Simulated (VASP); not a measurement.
## BAs: structure and properties in VASP

Aim: relax BAs with r2SCAN + rVV10, compute its properties on that cell and hold them against experiment. The steps: relaxing cell and atoms (r2SCAN + rVV10), single point with fields (r2SCAN + rVV10), bands along the symmetry lines (r2SCAN + rVV10), total and projected DOS (r2SCAN + rVV10), zone-centre phonons (r2SCAN + rVV10), elastic constants (r2SCAN + rVV10), response to an electric field (r2SCAN + rVV10), independent-particle dielectric function (r2SCAN + rVV10), band structure (r2SCAN + rVV10 + SOC), bands along the symmetry lines (HSE06) and band structure (TB-mBJ). The start is a cell from a database of measured crystal structures.

Main program and level: VASP 6.6.1; r2SCAN with rVV10; plane waves and PAW (B, As), in the first sound run; inputs show where later runs differ.

Experimental background.

“Thermal expansion coefficients of high thermal conducting BAs and BP materials” (2019, arxiv:1906.04101) reports for BAs, zinc blende, by single-crystal XRD (Mo K-alpha) (CVT-grown single crystal, 100 K): lattice constant a (cubic a at 100 K) 4.7741 ± 0.0015 Å.

“Optical properties of cubic boron arsenide” (2019, arxiv:1911.04914) reports for BAs, zinc blende, by spectroscopic ellipsometry (CVT-grown opaque bulk crystals, 300 K): band gap (direct gap from square of absorption coefficient, average of two …) about 4.12 eV [Extrapolated from square of absorption coefficient from ellipsometry; average of two …].

“Basic Physical Properties of Cubic Boron Arsenide” (2019, arxiv:1911.11281) reports for BAs, zinc blende, by from C11 and literature bulk modulus (single crystal): elastic constant C12 (C12) 79.5 GPa [not measured independently; derived from C11 and the literature bulk modulus of 148 GPa]; elastic constant C44 (C44) 149 GPa at 300 K [derived from the [111] sound velocity with literature bulk modulus and density; velocity …]; bulk modulus (literature experimental value) 148 GPa [literature value quoted in a summary table].

## 1. The structure

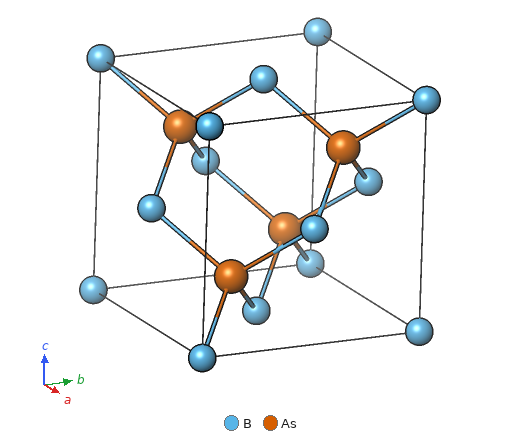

Start, viewed slightly off an axis; boron blue, arsenic orange. This picture shows the conventional cell, with its axes. Bonds to atoms that aren't drawn are left out. Some periodic images of atoms are drawn too.

As a file:

```xyz
2
Lattice="0.0000 2.3885 2.3885 2.3885 0.0000 2.3885 2.3885 2.3885 0.0000" Properties=species:S:1:pos:R:3 pbc="T T T"
B     0.0000    0.0000    0.0000
As    1.1943    1.1943    1.1943
```

## 2. Relaxing cell and atoms (r2SCAN + rVV10)

The start need not lie at this functional's minimum. ISIF = 3 frees volume, shape and positions, and EDIFFG sets the threshold on forces and stress at which the search stops. r2SCAN adds the kinetic-energy density, costs more than a GGA and is run with LASPH. LUSE_VDW switches on a nonlocal correlation term for dispersion.

The input, INCAR:

```
SYSTEM = BAs
PREC = Accurate
ENCUT = 420
EDIFF = 1E-06
NELM = 100
ISMEAR = 0
SIGMA = 0.05
LREAL = .FALSE.
ALGO = Normal
METAGGA = R2SCAN
LUSE_VDW = .TRUE.
IVDW_NL = 2
BPARAM = 11.95
CPARAM = 0.0093
LASPH = .TRUE.
NBANDS = 10
LORBIT = 11
LWAVE = .FALSE.
LCHARG = .FALSE.
KPAR = 2
IBRION = 2
NSW = 60
ISIF = 3
EDIFFG = -0.01
```

The input, POSCAR:

```
BAs
1.0
    0.0000000000      2.3885000000      2.3885000000
    2.3885000000      0.0000000000      2.3885000000
    2.3885000000      2.3885000000      0.0000000000
B As
1 1
Direct
    0.0000000000      0.0000000000      0.0000000000
    0.2500000000      0.2500000000      0.2500000000
```

The input, KPOINTS:

```
Automatic mesh
0
Gamma
7 7 7
0 0 0
```

The projector-augmented-wave data sets are B and As (PBE family, release 64).

Command:

```
$ mpirun -np 2 vasp_std
```

Log:

```text
[banner, memory and clock lines left out]
running    2 mpi-ranks, on    1 nodes
 distrk:  each k-point on    1 cores,    2 groups
 distr:  one band on    1 cores,    1 groups

 POSCAR found type information on POSCAR B As
 POSCAR found :  2 types and       2 ions
|                                                                             |
|               ----> ADVICE to this user running VASP <----                  |
|                                                                             |
|     You have switched on vdW-DFT.                                           |
|     This routine was written and supplied by Jiri Klimes. We recommend      |
|     that you carefully read and cite the following publications:            |
|       J. Klimes, D.R. Bowler, A. Michelides                                 |
|          J. Phys.: Cond Matt. 22 022201 (2010)                              |
|       J. Klimes, D.R. Bowler, A. Michelides                                 |
|          Phys. Rev. B. 83, 195131 (2011)                                    |
|     and references therein.                                                 |
|                                                                             |

|                                                                             |
|               ----> ADVICE to this user running VASP <----                  |
|                                                                             |
|     You enforced a specific xc type in the INCAR file but a different       |
|     [... a line on the potential file left out ...]
|     I HOPE YOU KNOW WHAT YOU ARE DOING!                                     |
|                                                                             |

 LDA part: xc-table for (None), standard interpolation
 POSCAR, INCAR and KPOINTS ok, starting setup
 FFT: planning ... GRIDC
 FFT: planning ... GRID_SOFT
 FFT: planning ... GRID
 WAVECAR not read
 entering main loop
       N       E                     dE             d eps       ncg     rms          rms(c)
Total rVV10 correction in eV:      0.0895850    10.0781823
Total rVV10 correction in eV:      0.0895850    10.0781823
DAV:   1     0.564212585838E+00    0.56421E+00   -0.35655E+03   400   0.626E+02
DAV:   2    -0.230995590403E+02   -0.23664E+02   -0.22516E+02   574   0.101E+02
DAV:   3    -0.237305303938E+02   -0.63097E+00   -0.62991E+00   468   0.170E+01
DAV:   4    -0.237321440591E+02   -0.16137E-02   -0.16135E-02   494   0.994E-01
DAV:   5    -0.237321460848E+02   -0.20257E-05   -0.20258E-05   466   0.329E-02    0.499E+00
Total rVV10 correction in eV:      0.0980827    10.0781822
Total rVV10 correction in eV:      0.0980827    10.0781822
DAV:   6    -0.221690820727E+02    0.15631E+01   -0.97450E-01   420   0.539E+00    0.281E+00
Total rVV10 correction in eV:      0.1082389    10.0781822
Total rVV10 correction in eV:      0.1082389    10.0781822
DAV:   7    -0.221339315974E+02    0.35150E-01   -0.19071E-01   474   0.238E+00    0.963E-01
Total rVV10 correction in eV:      0.1153190    10.0781822
Total rVV10 correction in eV:      0.1153190    10.0781822
DAV:   8    -0.221308298713E+02    0.31017E-02   -0.15976E-02   452   0.969E-01    0.913E-02
Total rVV10 correction in eV:      0.1158090    10.0781822
Total rVV10 correction in eV:      0.1158090    10.0781822
DAV:   9    -0.221309924144E+02   -0.16254E-03   -0.36017E-04   452   0.150E-01    0.458E-02
Total rVV10 correction in eV:      0.1161080    10.0781822
Total rVV10 correction in eV:      0.1161080    10.0781822
DAV:  10    -0.221310381551E+02   -0.45741E-04   -0.30626E-05   436   0.542E-02    0.166E-02
Total rVV10 correction in eV:      0.1161881    10.0781822
Total rVV10 correction in eV:      0.1161881    10.0781822
DAV:  11    -0.221310385740E+02   -0.41891E-06   -0.54212E-06   482   0.215E-02
Total rVV10 correction in eV:      0.1161981    10.0781822
Total rVV10 correction in eV:      0.1161981    10.0781822
Total rVV10 correction in eV:      0.1161965    10.0781822
Total rVV10 correction in eV:      0.1161965    10.0781822
   1 F= -.22131039E+02 E0= -.22131039E+02  d E =-.221310E+02
 curvature:   0.00 expect dE= 0.000E+00 dE for cont linesearch  0.000E+00
 trial: gam= 0.00000 g(F)=  0.622E-46 g(S)=  0.148E-03 ort = 0.000E+00 (trialstep = 0.100E+01)
 search vector abs. value=  0.148E-03
 bond charge predicted
       N       E                     dE             d eps       ncg     rms          rms(c)
Total rVV10 correction in eV:      0.1161888    10.0781822
Total rVV10 correction in eV:      0.1161888    10.0781822
DAV:   1    -0.221310842609E+02   -0.46106E-04   -0.26010E-03   448   0.327E-01    0.562E-02
Total rVV10 correction in eV:      0.1163381    10.0781822
Total rVV10 correction in eV:      0.1163381    10.0781822
DAV:   2    -0.221310648411E+02    0.19420E-04   -0.89818E-05   420   0.621E-02    0.283E-02
Total rVV10 correction in eV:      0.1164932    10.0781822
Total rVV10 correction in eV:      0.1164932    10.0781822
DAV:   3    -0.221310481128E+02    0.16728E-04   -0.40851E-05   428   0.348E-02    0.128E-02
Total rVV10 correction in eV:      0.1165180    10.0781822
Total rVV10 correction in eV:      0.1165180    10.0781822
DAV:   4    -0.221310465766E+02    0.15363E-05   -0.14901E-06   314   0.756E-03    0.765E-03
Total rVV10 correction in eV:      0.1165375    10.0781822
Total rVV10 correction in eV:      0.1165375    10.0781822
DAV:   5    -0.221310458702E+02    0.70634E-06   -0.26371E-07   226   0.402E-03
Total rVV10 correction in eV:      0.1165399    10.0781822
Total rVV10 correction in eV:      0.1165399    10.0781822
Total rVV10 correction in eV:      0.1165398    10.0781822
Total rVV10 correction in eV:      0.1165398    10.0781822
   2 F= -.22131046E+02 E0= -.22131046E+02  d E =-.729622E-05
 trial-energy change:   -0.000007  1 .order   -0.000014   -0.000148    0.000121
 step:   0.5156(harm=  0.5504)  dis= 0.00000  next Energy=   -22.131076 (dE=-0.372E-04)
 bond charge predicted
       N       E                     dE             d eps       ncg     rms          rms(c)
Total rVV10 correction in eV:      0.1165436    10.0781822
Total rVV10 correction in eV:      0.1165436    10.0781822
DAV:   1    -0.221310809368E+02   -0.34360E-04   -0.61526E-04   446   0.159E-01    0.274E-02
Total rVV10 correction in eV:      0.1164710    10.0781822
Total rVV10 correction in eV:      0.1164710    10.0781822
DAV:   2    -0.221310772152E+02    0.37216E-05   -0.21174E-05   422   0.301E-02    0.137E-02
Total rVV10 correction in eV:      0.1163961    10.0781822
Total rVV10 correction in eV:      0.1163961    10.0781822
DAV:   3    -0.221310746332E+02    0.25820E-05   -0.95730E-06   424   0.168E-02    0.620E-03
Total rVV10 correction in eV:      0.1163837    10.0781822
Total rVV10 correction in eV:      0.1163837    10.0781822
DAV:   4    -0.221310750585E+02   -0.42535E-06   -0.34857E-07   230   0.367E-03
Total rVV10 correction in eV:      0.1163711    10.0781822
Total rVV10 correction in eV:      0.1163711    10.0781822
Total rVV10 correction in eV:      0.1163743    10.0781822
Total rVV10 correction in eV:      0.1163743    10.0781822
   3 F= -.22131075E+02 E0= -.22131075E+02  d E =-.364845E-04
 curvature:  -0.27 expect dE=-0.385E-07 dE for cont linesearch -0.385E-07
 trial: gam=-0.02992 g(F)=  0.214E-46 g(S)=  0.141E-06 ort = 0.456E-05 (trialstep = 0.903E+00)
 search vector abs. value=  0.234E-09
 reached required accuracy - stopping structural energy minimisation
```

Wall time 30 s (2 MPI ranks of Intel Xeon 6975P-C (Granite Rapids), shared host); peak memory 0.4 GiB; 58 s of CPU time.

Lines that name or quote the potential files are left out of all logs, and their timing lines are given in words.

OUTCAR, selected parts (step 2):

```text
ion  position               nearest neighbor table
   1  0.000  0.000  0.000-   2 2.07   2 2.07   2 2.07   2 2.07
   2  0.250  0.250  0.250-   1 2.07   1 2.07   1 2.07   1 2.07

  LATTYP: Found a face centered cubic cell.
 ALAT       =     4.7770000000

 Subroutine GETGRP returns: Found 24 space group operations
 (whereof 24 operations were pure point group operations)

The static configuration has the point symmetry T_d .

 Found     20 irreducible k-points:

   k-points           NKPTS =     20   k-points in BZ     NKDIM =     20   number of bands    NBANDS=     10

   dimension x,y,z NGX =    24 NGY =   24 NGZ =   24
   dimension x,y,z NGXF=    48 NGYF=   48 NGZF=   48

   ENCUT  =  420.0 eV  30.87 Ry    5.56 a.u.   5.64  5.64  5.64*2*pi/ulx,y,z

   NELECT =       8.0000    total number of electrons

 k-points in reciprocal lattice and weights: Automatic mesh
   0.00000000  0.00000000  0.00000000       0.003
   0.14285714  0.00000000  0.00000000       0.023
   0.28571429  0.00000000  0.00000000       0.023
   0.42857143  0.00000000  0.00000000       0.023
   0.14285714  0.14285714  0.00000000       0.017
   0.28571429  0.14285714  0.00000000       0.070
   0.42857143  0.14285714  0.00000000       0.070
  -0.42857143  0.14285714  0.00000000       0.070
  -0.28571429  0.14285714  0.00000000       0.070
[...]
-0.42857143  0.42857143  0.14285714       0.070
  -0.28571429  0.42857143  0.14285714       0.070

 average (electrostatic) potential at core
       1 -28.1805       2 -53.3299

 E-fermi :   6.3213

 k-point     1 :       0.0000    0.0000    0.0000
  band No.  band energies     occupation
      1     -10.1450      2.00000
      2       6.0090      2.00000
      3       6.0090      2.00000
      4       6.0090      2.00000
      5       9.4433      0.00000
      6       9.4433      0.00000
      7       9.4433      0.00000
      8      11.1349      0.00000
      9      16.2907      0.00000
    ...

 k-point     2 :       0.1429    0.0000    0.0000
  band No.  band energies     occupation
      1      -9.7944      2.00000
      2       3.4941      2.00000
      3       5.4317      2.00000
      4       5.4317      2.00000
      5       9.6290      0.00000
      6      10.2016      0.00000
      7      10.2016      0.00000
      8      12.7481      0.00000
      9      17.4829      0.00000
    ...

 k-point     3 :       0.2857    0.0000    0.0000
  band No.  band energies     occupation
      1      -8.7866      2.00000
      2      -0.0326      2.00000
      3       4.6026      2.00000
      4       4.6026      2.00000
      5       9.2472      0.00000
      6      11.0297      0.00000
      7      11.0297      0.00000
      8      14.9648      0.00000
      9      18.0105      0.00000
    ...

  Total        0.0013949      0.0013949      0.0013949      0.0000000      0.0000000      0.0000000
  in kB        0.0818684      0.0818684      0.0818684      0.0000000      0.0000000      0.0000000
  external PRESSURE =       0.0818684 kB  Pullay stress =       0.0000000 kB

  energy-cutoff  :      420.00
  volume of cell :       27.30
      direct lattice vectors                 reciprocal lattice vectors
    -0.000000000  2.389842064  2.389842064    -0.209218846  0.209218846  0.209218846
     2.389842064  0.000000000  2.389842064     0.209218846 -0.209218846  0.209218846
     2.389842064  2.389842064  0.000000000     0.209218846  0.209218846 -0.209218846

 POSITION                                       TOTAL-FORCE (eV/Angst)
 -----------------------------------------------------------------------------------
      0.00000      0.00000      0.00000         0.000000     -0.000000      0.000000
      1.19492      1.19492      1.19492        -0.000000      0.000000     -0.000000
 -----------------------------------------------------------------------------------
    total drift:                                0.000000      0.000000      0.000000

  FREE ENERGIE OF THE ION-ELECTRON SYSTEM (eV)
  ---------------------------------------------------
  free  energy   TOTEN  =       -22.1310750585 eV

  energy  without entropy=      -22.1310750585  energy(sigma->0) =      -22.13107506

 reached required accuracy - stopping structural energy minimisation

 total charge
# of ion       s       p       d       tot
------------------------------------------
    1        0.667   1.163   0.000   1.830
    2        1.170   1.694   0.092   2.956
--------------------------------------------------
tot          1.838   2.857   0.092   4.786

[... 3 further parts left out ...]
```

The gap is read on the k-mesh alone, so it is an upper bound where the band edges lie off the mesh. The PAW data sets were made with PBE, which is usual practice but a small mismatch for other functionals. The run keeps the 24 symmetry operations of its start, so it cannot find a distortion of lower symmetry.

Little changed from the start: no atom moved by 0.005 Å and no cell edge by 0.1 %.

Numbers from this step:

```yaml
electrons: 8
bands: 10
irreducible_k_points: 20
symmetry_operations: 24
free_energy_toten: -22.13 eV
fermi_energy: 6.321 eV
pressure: 0.008187 GPa
metallic: no
valence_top_at_k: 0, 0, 0
conduction_bottom_at_k: 0.4286, 0.4286, 0
least_direct_gap_at_k: 0, 0, 0
scf_cycles_over_all_ionic_steps: 20
gap_on_the_k_mesh: 1.359 eV
least_direct_gap_on_the_k_mesh: 3.434 eV
```

It ends with forces that vanish by symmetry and a pressure of 0.01 GPa. The volume lies +0.2 % from that of the database's start.

[end of part 1 of 7]

[Lines on the potential files, build, host, timing and source positions are cut from VASP's logs without a mark.]

[Logs are printed without paths, hosts, clocks, repeated set-up lines and the standing remarks that a program may print on its own settings, such as how far it seeks lower states.]

[Hosts, paths, dates, database ids (printed as entryN), source tags and the programs' standing remarks are cut or masked in the printed files.]

[A measured line is paired with the nearest computed mode of its activity, which favours agreement.]

[In band tables of VASP the shares of atoms and orbitals are scaled to a sum of 1 inside the atoms' spheres.]
